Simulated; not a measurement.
# ZnO₂ (singlet): relaxing a cheap start

Aim: relax a generated start of ZnO₂ (singlet) and see which bonds hold.

Computed with an electronic-structure code, Gaussian basis. Level: RKS PBE0/def2-TZVP.

## 1. The starting structure

3 atoms, charge 0, spin multiplicity 1.

Atoms are counted from 1 here; the program's logs count them from 0.

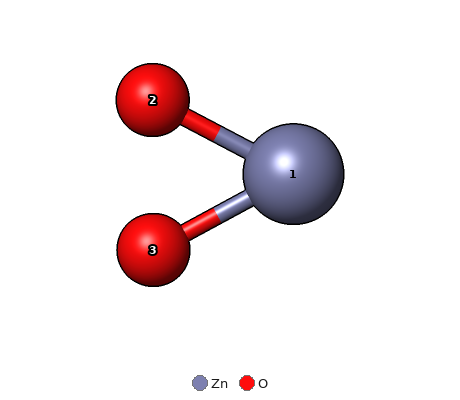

Start geometry, drawn with zinc blue, oxygen red; atoms are numbered from 1 in the order of the file.

As a file:

```mol
O2Zn
  3D, bonds by distance, orders not assigned

  3  2  0  0  0  0  0  0  0  0999 V2000
    0.0163    0.0006   -0.4854 Zn  0  0
   -0.0394    0.7884    0.9930 O   0  0
   -0.0273   -0.7910    0.9914 O   0  0
  1  2  8  0
  1  3  8  0
M  END
```

The start was built by rule and, where that kept it together, relaxed with GFN2-xTB. Sticks and bond lists go by distance. 

## 2. Relaxation

The input, in.yaml:

```yaml
crystal:
  periodic: [false, false, false]
  atoms:
    - {symbol: Zn, position_ang: [0.016310, 0.000619, -0.485416]}
    - {symbol: O, position_ang: [-0.039360, 0.788427, 0.993048]}
    - {symbol: O, position_ang: [-0.027319, -0.790959, 0.991438]}
basis:
  gaussian: {orbitals: def2-TZVP}
hamiltonian: {xc: pbe0}
relax: {f_tol: 0.004, max_steps: 80}
```

Launch:

```console
dft run in.yaml --threads 1 --pin off --events-out ev --progress --plain --max-ram 2176MiB
```

The log of the run (excerpt; [...] marks lines left out):

```text
Functional definition: PBE0
  name "PBE0"
  cite "Adamo & Barone, J. Chem. Phys. 110, 6158 (1999) doi:10.1063/1.478522"
  cite "Perdew, Burke & Ernzerhof, Phys. Rev. Lett. 77, 3865 (1996) doi:10.1103/PhysRevLett.77.3865"
  parent pbe
[...]
843 factors; their error is unknown
[...]
mean field -52498.10326011 eV, -1929.2697103166 hartree, gradient 1.4e-5 eV, S^2 0.000000; 1 other end points of the search recorded, 0 dependent functions left out
[...]
reference -52498.10329039 eV, -1929.2697114293 hartree; 23, 23 occupied and 87, 87 virtual orbitals, 843 factors
relax step   1: F+E_penalty+E_count = -52498.10326011 eV  Δ(F+E_penalty+E_count) = +0.000e0 eV  max|allowed force component| = 6.824e0 eV/Å  Δτ_max = 0.0000 Å  (51 SCF iters, accepted)
[...]
relax step   8: F+E_penalty+E_count = -52498.75785700 eV  Δ(F+E_penalty+E_count) = -3.671e-2 eV  max|allowed force component| = 8.707e-1 eV/Å  Δτ_max = 0.0643 Å  (44 SCF iters, accepted)
[...]
relax step  15: F+E_penalty+E_count = -52498.90640836 eV  Δ(F+E_penalty+E_count) = -9.282e-2 eV  max|allowed force component| = 2.421e0 eV/Å  Δτ_max = 0.1603 Å  (60 SCF iters, accepted)
[...]
relax step  22: F+E_penalty+E_count = -52499.33157619 eV  Δ(F+E_penalty+E_count) = -8.272e-3 eV  max|allowed force component| = 2.841e-2 eV/Å  Δτ_max = 0.1212 Å  (50 SCF iters, accepted)
[...]
relax step  27: F+E_penalty+E_count = -52499.33521517 eV  Δ(F+E_penalty+E_count) = -7.777e-7 eV  max|allowed force component| = 4.129e-3 eV/Å  Δτ_max = 0.0011 Å  (50 SCF iters, accepted)
[...]
relax step  28: F+E_penalty+E_count = -52499.33521530 eV  Δ(F+E_penalty+E_count) = -1.347e-7 eV  max|allowed force component| = 4.833e-4 eV/Å  Δτ_max = 0.0004 Å  (50 SCF iters, accepted)
843 factors; their error is unknown
[...]
mean field -52499.33521530 eV, -1929.3149838348 hartree, gradient 1.0e-6 eV, S^2 0.000000; 4 other end points of the search recorded, 0 dependent functions left out
[...]
reference -52499.33523895 eV, -1929.3149847039 hartree; 23, 23 occupied and 87, 87 virtual orbitals, 843 factors
Total energy: -52499.33523895 eV, -1929.3149847039 hartree
Atom 0 at     0.070108     0.002661    -2.086543 Å, force    -0.000001    -0.000000     0.000040 eV/Å
Atom 1 at    -0.064785     0.594021     1.793414 Å, force    -0.000003     0.000483    -0.000019 eV/Å
Atom 2 at    -0.055692    -0.598596     1.792198 Å, force     0.000004    -0.000483    -0.000020 eV/Å
Dipole moment:    -0.000975    -0.000037     0.029030 e Å
```

Wall time 2.2 min (1 thread of Arm Neoverse V1, shared host); peak memory 0.25 GiB.

Relaxation path: (the energy doesn't fall at every step)

```tsv
step	energy from step 1 (eV)	largest force component (eV/Å)
1	0.0000	6.8236
2	-0.3304	3.4786
3	-0.4864	0.4692
4	-0.4934	0.4223
5	-0.5016	0.4118
6	-0.6179	0.4803
7	0.4953	15.2197
8	-0.6546	0.8707
9	-0.6827	0.1269
10	-0.6848	0.2320
11	-0.6863	0.1987
12	-0.6894	0.1484
13	-0.6940	0.6103
14	-0.7103	0.7860
15	-0.8031	2.4214
16	-1.0333	0.5349
17	-0.8827	8.1285
18	-1.1007	0.6845
19	-1.1566	0.2762
20	-1.1991	0.4596
21	-1.2200	0.1731
22	-1.2283	0.0284
23	-1.2311	0.0264
24	-1.2318	0.0168
25	-1.2319	0.0102
26	-1.2320	0.0126
27	-1.2320	0.0041
28	-1.2320	0.0005
```

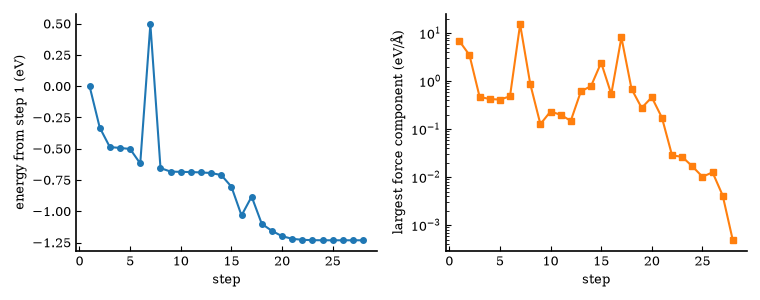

Energy and force, step by step.

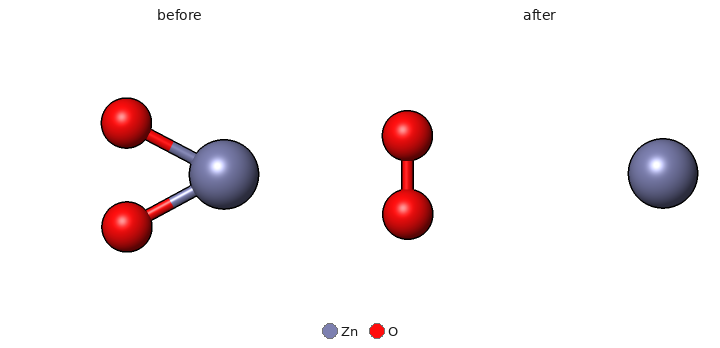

Before and after, at one scale.

Close pairs (by a distance rule), those that changed most:

```tsv
bond	before (Å)	after (Å)	change (Å)
Zn1–O2	1.676	3.927	+2.251
Zn1–O3	1.676	3.927	+2.251
O2–O3	1.579	1.193	-0.387
```

Mulliken charges at the end point, from the report:

```tsv
atom	value (e)
Zn1	-0.01
O2	0.00
O3	0.00
```

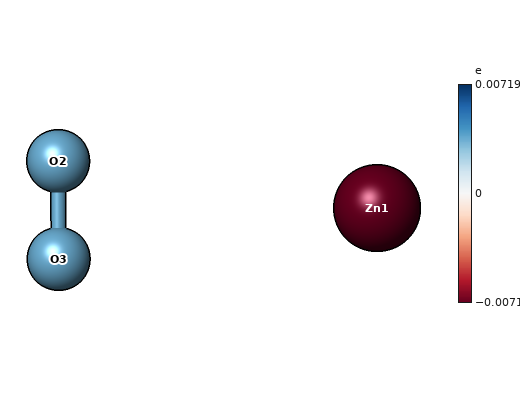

Mulliken charges at the end point, from the report, as colours on the atoms.

At the end: Bond lengths: O2–O3 1.193 Å.

## 3. What came out

| quantity | value |
| --- | --- |
| steps | 28 |
| energy gained | 1.232 eV |
| shift from the start (rms) | 1.144 Å |
| total energy | -52499.3352 eV |
| dipole moment | 0.14 D |

By distance, O2–O3 formed and Zn1–O2, Zn1–O3 opened. Zn1–O2 went from 1.676 to 3.927 Å. No vibrations were run, so this is a stationary point, not a proven minimum, and this spin need not be the ground state's.
